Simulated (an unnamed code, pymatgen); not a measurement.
# The cell of FeSb₂ by four functionals, against the measured one

FeSb₂ in the orthorhombic space group Pnnm, a = 5.823 Å, b = 6.523 Å and c = 3.194 Å, as measured (Journal of Alloys Compd. 307, 223 (2000)). The cell and the atoms were relaxed at zero pressure with four functionals in the unnamed code.

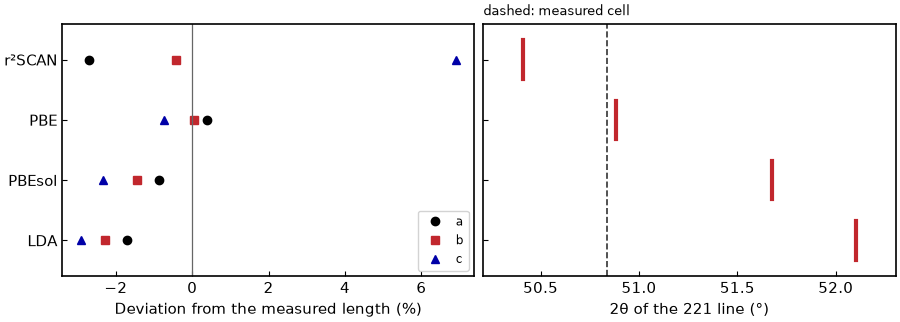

PBE comes closest to the measured volume (−0.3 %); LDA gives the smallest cell (−6.7 %) and r²SCAN the largest (+3.6 %). LDA, PBEsol and PBE follow in their usual order: LDA binds most strongly, PBE least. Only with r²SCAN does a magnetic moment remain. The spins were started parallel; another magnetic order, which wasn't tried, would change the cell. In a powder pattern that matters: with Cu Kα radiation (1.5418 Å) the (221) line stands at 50.84° for the measured cell and between 50.41° and 52.10° for the computed ones. The computed cells leave out thermal expansion and zero-point motion, which usually make a real cell slightly larger; the temperature of the measurement isn't recorded.

| functional | a (Å) | b (Å) | c (Å) | volume (%) |
| --- | --- | --- | --- | --- |
| measured | 5.823 | 6.523 | 3.194 |  |
| LDA | 5.724 | 6.375 | 3.101 | −6.7 |
| PBEsol | 5.772 | 6.429 | 3.119 | −4.6 |
| PBE | 5.845 | 6.526 | 3.170 | −0.3 |
| r²SCAN | 5.666 | 6.496 | 3.414 | +3.6 |

What the underlying runs cost (FeSb2), all on 4 threads of Arm Neoverse V1, shared host:

| program | run | level | atoms | k-mesh | cutoff | wall time |
| --- | --- | --- | --- | --- | --- | --- |
| pymatgen | X-ray powder pattern | – | – | – | – | 2.1 s |
| unnamed code | cell relaxation | PBEsol, spin-polarised | 6 | 6×5×10 | 420 eV | 2.9 min |
| unnamed code | cell relaxation | PBE, spin-polarised | 6 | 6×5×10 | 420 eV | 2.9 min |
| unnamed code | cell relaxation | LDA, spin-polarised | 6 | 6×5×10 | 420 eV | 2.4 min |
| unnamed code | cell relaxation | r2SCAN, spin-polarised | 6 | 6×5×10 | 500 eV | 8.6 min |
